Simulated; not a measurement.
# CH₆OSSi₂: a spread of methods and bases, part 2 of 2

Gaussian basis; the settings change from run to run. The steps go on from the part before.

### Step 7. wB97M-V/cc-pVDZ

Options: high accuracy.

Contents of in.yaml:

```yaml
crystal:
  periodic: [false, false, false]
  atoms:
    - {symbol: C, position_ang: [-0.806082, 1.406237, 0.194877]}
    - {symbol: O, position_ang: [-0.902661, 0.363460, 1.111786]}
    - {symbol: Si, position_ang: [0.172306, -0.903888, 1.042388]}
    - {symbol: Si, position_ang: [0.705791, -0.749070, -1.235045]}
    - {symbol: S, position_ang: [-0.662701, 0.860820, -1.565291]}
    - {symbol: H, position_ang: [0.043952, 2.056475, 0.421191]}
    - {symbol: H, position_ang: [-1.725440, 1.992344, 0.229517]}
    - {symbol: H, position_ang: [-0.536584, -2.124623, 1.494037]}
    - {symbol: H, position_ang: [1.336940, -0.657149, 1.937025]}
    - {symbol: H, position_ang: [2.125537, -0.404674, -1.519526]}
    - {symbol: H, position_ang: [0.314442, -1.896932, -2.090558]}
basis:
  gaussian: {orbitals: cc-pVDZ}
hamiltonian: {xc: {name: wB97M-V}}
accuracy: high
```

On the command line:

```console
> dft run in.yaml --threads 4 --pin off --events-out ev --progress --plain --max-ram 10444MiB
```

Output:

```text
Functional definition: wB97M-V
  name "wB97M-V"
  cite "Mardirossian & Head-Gordon, J. Chem. Phys. 144, 214110 (2016) doi:10.1063/1.4952647"
  cite "Becke, J. Chem. Phys. 107, 8554 (1997) doi:10.1063/1.475007"
  cite "Vydrov & Van Voorhis, J. Chem. Phys. 133, 244103 (2010) doi:10.1063/1.3521275"
  # Of w^i u^j: cxij and so on, Table III.
  parameter omega = 0.3/bohr
  parameter cx = 0.15
  parameter cx01 = 1.007
  parameter cx10 = 0.259
  parameter css00 = 0.443
  parameter css04 = -1.437
  parameter css10 = -4.535
  parameter css20 = -3.390
  parameter css43 = 4.278
  parameter cos00 = 1.000
  parameter cos10 = 1.358
  parameter cos20 = 2.924
  parameter cos21 = -8.812
  parameter cos60 = -1.390
  parameter cos61 = 9.142
  parameter b = 6.0
  parameter c = 0.01
  gx(w, u) = 1 - cx + cx01*u + cx10*w
  gss(w, u) = css00 + css04*u^4 + css10*w + css20*w^2 + css43*w^4*u^3
  gos(w, u) = cos00 + cos10*w + (cos20 + cos21*u)*w^2 + (cos60 + cos61*u)*w^6
  exchange = spin_sum(e_x_unif_sr(omega)*gx(b97_w, b97_u_x)) + cx*exact_x_sr(omega) + exact_x_lr(omega)
  correlation = spin_sum(e_c_pw_mod_same_spin*gss(b97_w, b97_u_same))
      + integral(e_c_pw_mod_opposite_spin*gos(b97_w_opposite, b97_u_opposite)) + vv10(b, c)
2692 factors; integrals over basis functions are off by at most 4.0e-9 eV
473 factors; integrals over basis functions are off by at most 2.2e-9 eV
mean field evaluation 1: about -29767.9398 eV, gradient 3.4e1 eV
mean field evaluation 2: about -29767.5350 eV, gradient 4.0e1 eV
mean field evaluation 4: about -29770.2817 eV, gradient 1.0e0 eV
mean field evaluation 8: about -29770.4457 eV, gradient 7.9e-2 eV
mean field evaluation 16: about -29770.4457 eV, gradient 4.0e-5 eV
mean field -29770.44573977 eV, -1094.0437018038 hartree, gradient 8.9e-8 eV, S^2 0.000000; 0 other end points of the search recorded, 0 dependent functions left out
reference -29770.44574481 eV, -1094.0437019889 hartree; 32, 32 occupied and 80, 80 virtual orbitals, 2692 factors
Total energy: -29770.44574481 eV, -1094.0437019889 hartree
```

Run time: 34 s. Hardware: 4 threads of Arm Neoverse V2, shared host; peak memory 0.94 GiB.

### Step 8. B2GP-PLYP/def2-mTZVP

Options: a grid of angular degree 11, finite nuclei, high accuracy.

in.yaml: that of step 7 with these lines changed.

```diff
@@ -15,4 +15,5 @@
 basis:
-  gaussian: {orbitals: cc-pVDZ}
-hamiltonian: {xc: {name: wB97M-V}}
+  gaussian: {orbitals: def2-mTZVP, final_grid: {core_spheres: 5, valence_spheres: 4, degree: 11}, nuclear_model: gaussian}
+hamiltonian: {xc: {name: B2GP-PLYP}}
 accuracy: high
+output: {forces: true}
```

The command is unchanged.

Output:

```text
Functional definition: B2GP-PLYP
  name "B2GP-PLYP"
  cite "Karton, Tarnopolsky, Lamère, Schatz & Martin, J. Phys. Chem. A 112, 12868 (2008) doi:10.1021/jp801805p"
  cite "Becke, Phys. Rev. A 38, 3098 (1988) doi:10.1103/PhysRevA.38.3098"
  cite "Lee, Yang & Parr, Phys. Rev. B 37, 785 (1988) doi:10.1103/PhysRevB.37.785"
  parameter a = 0.65
  parameter c = 0.36
  exchange = (1 - a)*b88_x + a*exact_x
  correlation = (1 - c)*lyp_c + c*(mp2_os + mp2_ss)
2610 factors; integrals over basis functions are off by at most 3.9e-9 eV
mean field evaluation 1: about -29746.3046 eV, gradient 3.7e1 eV
mean field evaluation 2: about -29746.3711 eV, gradient 3.7e1 eV
mean field evaluation 4: about -29749.0662 eV, gradient 3.5e0 eV
mean field evaluation 8: about -29749.1012 eV, gradient 7.6e-2 eV
mean field evaluation 16: about -29749.1012 eV, gradient 2.8e-5 eV
mean field -29749.10118599 eV, -1093.2593039203 hartree, gradient 3.5e-8 eV, S^2 0.000000; 0 other end points of the search recorded, 0 dependent functions left out
17 core orbitals not correlated: weight in the atoms' cores, before any rotation towards them, 1.000 or more for the frozen orbitals, at most 0.000 for the correlated occupied ones
reference -29749.10123526 eV, -1093.2593057307 hartree; 15, 15 occupied and 95, 95 virtual orbitals, 2610 factors
second order -19.99646211 eV of doubles, -0.00000000 eV of singles
the calculation of the forces begins
Total energy: -29756.29996162 eV, -1093.5238540449 hartree
Atom 0 at    -0.806082     1.406237     0.194877 Å, force    -0.089472     0.693314    -0.060422 eV/Å
Atom 1 at    -0.902661     0.363460     1.111786 Å, force    -0.158138    -0.218939     0.248556 eV/Å
Atom 2 at     0.172306    -0.903888     1.042388 Å, force     0.242826    -0.318849     0.212544 eV/Å
Atom 3 at     0.705791    -0.749070    -1.235045 Å, force     0.169606    -0.209320    -0.066756 eV/Å
Atom 4 at    -0.662701     0.860820    -1.565291 Å, force    -0.116288     0.070268    -0.431115 eV/Å
Atom 5 at     0.043952     2.056475     0.421191 Å, force    -0.111939    -0.103379     0.061654 eV/Å
Atom 6 at    -1.725440     1.992344     0.229517 Å, force     0.175823    -0.064727     0.024412 eV/Å
Atom 7 at    -0.536584    -2.124623     1.494037 Å, force     0.080182     0.115349    -0.042198 eV/Å
Atom 8 at     1.336940    -0.657149     1.937025 Å, force    -0.092566    -0.026991    -0.083912 eV/Å
Atom 9 at     2.125537    -0.404674    -1.519526 Å, force    -0.157790    -0.046179     0.039422 eV/Å
Atom 10 at     0.314442    -1.896932    -2.090558 Å, force     0.057755     0.109453     0.097816 eV/Å
Dipole moment:     0.238371    -0.085714     0.132403 e Å
```

It took 6.5 s on 4 threads of Arm Neoverse V2, shared host; peak memory 0.62 GiB.

Largest force 0.702 eV/Å, dipole 1.37 D.

### Step 9. SVWN5/aug-cc-pVTZ

This run has a point charge of 0.50 e beside it.

in.yaml: that of step 8 with these lines changed.

```diff
@@ -15,5 +15,3 @@
 basis:
-  gaussian: {orbitals: def2-mTZVP, final_grid: {core_spheres: 5, valence_spheres: 4, degree: 11}, nuclear_model: gaussian}
-hamiltonian: {xc: {name: B2GP-PLYP}}
-accuracy: high
-output: {forces: true}
+  gaussian: {orbitals: aug-cc-pVTZ, point_charges: [{charge: 0.50, position_ang: [6.409, 0.363, 0.151]}]}
+hamiltonian: {xc: {name: SVWN5}}
```

The command is unchanged.

Output:

```text
Functional definition: SVWN5
  name "SVWN5"
  cite "Dirac, Proc. Camb. Phil. Soc. 26, 376 (1930) doi:10.1017/S0305004100016108"
  cite "Slater, Phys. Rev. 81, 385 (1951) doi:10.1103/PhysRev.81.385"
  cite "Vosko, Wilk & Nusair, Can. J. Phys. 58, 1200 (1980) doi:10.1139/p80-159"
  exchange = slater_x
  correlation = vwn5_c
1805 factors; their error is unknown
mean field evaluation 1: about -29641.7351 eV, gradient 6.6e1 eV
mean field evaluation 2: about -29534.6074 eV, gradient 2.1e2 eV
mean field evaluation 4: about -29649.9786 eV, gradient 2.5e1 eV
mean field evaluation 8: about -29651.1731 eV, gradient 1.7e-1 eV
mean field evaluation 16: about -29651.1315 eV, gradient 4.9e-4 eV
mean field -29651.13146117 eV, -1089.6589829392 hartree, gradient 7.7e-5 eV, S^2 0.000000; 0 other end points of the search recorded, 0 dependent functions left out
reference -29651.13153833 eV, -1089.6589857750 hartree; 32, 32 occupied and 348, 348 virtual orbitals, 1805 factors
Total energy: -29651.13153833 eV, -1089.6589857750 hartree
```

Run time: 3.1 s. Hardware: 4 threads of Arm Neoverse V2, shared host; peak memory 0.81 GiB.

### Step 10. r2SCAN50/6-31G

This run has a point charge of 1.00 e beside it, D3(BJ) dispersion.

in.yaml: that of step 9 with these lines changed.

```diff
@@ -15,3 +15,3 @@
 basis:
-  gaussian: {orbitals: aug-cc-pVTZ, point_charges: [{charge: 0.50, position_ang: [6.409, 0.363, 0.151]}]}
-hamiltonian: {xc: {name: SVWN5}}
+  gaussian: {orbitals: 6-31G, point_charges: [{charge: 1.00, position_ang: [5.446, -0.665, -0.091]}]}
+hamiltonian: {xc: {name: r2SCAN50}, dispersion: d3bj}
```

Launched as before.

Output:

```text
Warning: the engine holds no damping parameters fitted to this dispersion correction and functional, so the run takes those fitted to r2scan50 beside the three-body term, which d3bj leaves out (hamiltonian.dispersion, under Limitations)
Functional definition: r2SCAN50
  name "r2SCAN50"
  cite "Bursch, Neugebauer, Ehlert & Grimme, J. Chem. Phys. 156, 134105 (2022) doi:10.1063/5.0086040"
  cite "Furness, Kaplan, Ning, Perdew & Sun, J. Phys. Chem. Lett. 11, 8208 (2020) doi:10.1021/acs.jpclett.0c02405"
  cite "Furness, Kaplan, Ning, Perdew & Sun, J. Phys. Chem. Lett. 11, 9248 (2020) doi:10.1021/acs.jpclett.0c03077"
  parent r2scan
  parameter a = 0.5
  parameter k0 = 0.174
  parameter k1 = 0.065
  parameter a1 = 4.9479
  exchange = (1 - a)*r2scan_x(k0 = k0, k1 = k1, a1 = a1) + a*exact_x
  correlation = r2scan_c
814 factors; integrals over basis functions are off by at most 1.8e-4 eV
mean field evaluation 1: about -29760.3389 eV, gradient 3.1e1 eV
mean field evaluation 2: about -29759.5889 eV, gradient 3.8e1 eV
mean field evaluation 4: about -29762.2318 eV, gradient 1.0e0 eV
mean field evaluation 8: about -29762.6667 eV, gradient 1.6e-1 eV
mean field evaluation 16: about -29762.6669 eV, gradient 5.2e-5 eV
mean field -29762.66685334 eV, -1093.7578330001 hartree, gradient 5.2e-5 eV, S^2 0.000000; 0 other end points of the search recorded, 0 dependent functions left out
reference -29762.66685986 eV, -1093.7578332395 hartree; 32, 32 occupied and 37, 37 virtual orbitals, 814 factors
Total energy: -29762.78996793 eV, -1093.7623573779 hartree
```

Run time: 1.8 s. Hardware: 4 threads of Arm Neoverse V2, shared host.

### Step 11. The runs in one table

```csv
level,charge,multiplicity,geometry,functions,energy (eV),time
r2SCANh/def2-SVP,0,3,shaken,112,-29753.520,10 s
PBEsol/def2-SVP,0,1,shaken,112,-29687.754,0.95 s
BHLYP/6-31++G**,0,1,relaxed,143,-29770.689,1.6 s
CAM-B3LYP/6-31++G**,1,2,shaken,143,-29761.322,7.5 s
HSE06/aug-cc-pVTZ,0,1,relaxed,380,-29761.712,12 s
wB97M-V/cc-pVDZ,0,1,relaxed,112,-29770.446,34 s
B2GP-PLYP/def2-mTZVP,0,1,relaxed,127,-29756.300,6.5 s
SVWN5/aug-cc-pVTZ,0,1,"relaxed, point charge",380,-29651.132,3.1 s
r2SCAN50/6-31G,0,1,"relaxed, point charge",69,-29762.790,1.8 s
```

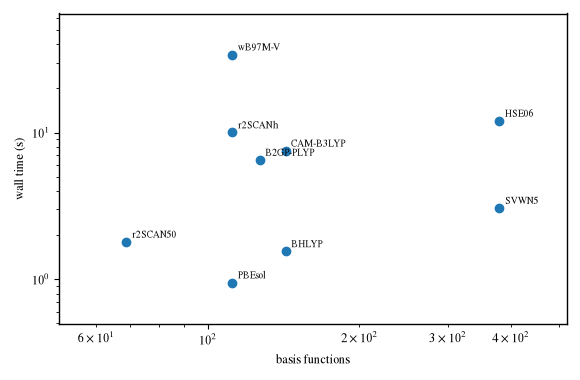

Wall time against the number of basis functions (shared host).

### Step 12. What came out

What follows sums up all 2 parts.

| quantity | value |
| --- | --- |
| runs | 9 |
| quickest | PBEsol/def2-SVP, 0.95 s |
| slowest | wB97M-V/cc-pVDZ, 34 s |
| spread of total energies, same state and geometry | 14.4 eV |
| dipole, same state and geometry | 1.17 to 1.37 D |

wB97M-V/cc-pVDZ took 36 times as long as PBEsol/def2-SVP. The jobs differ in tasks and options as well as level. The totals spread over 14 eV; they can't be compared across methods or bases. At the PBE0-D4/def2-TZVP geometry and in the same state, the sound runs without point charges leave forces up to 0.70 eV/Å (B2GP-PLYP/def2-mTZVP).
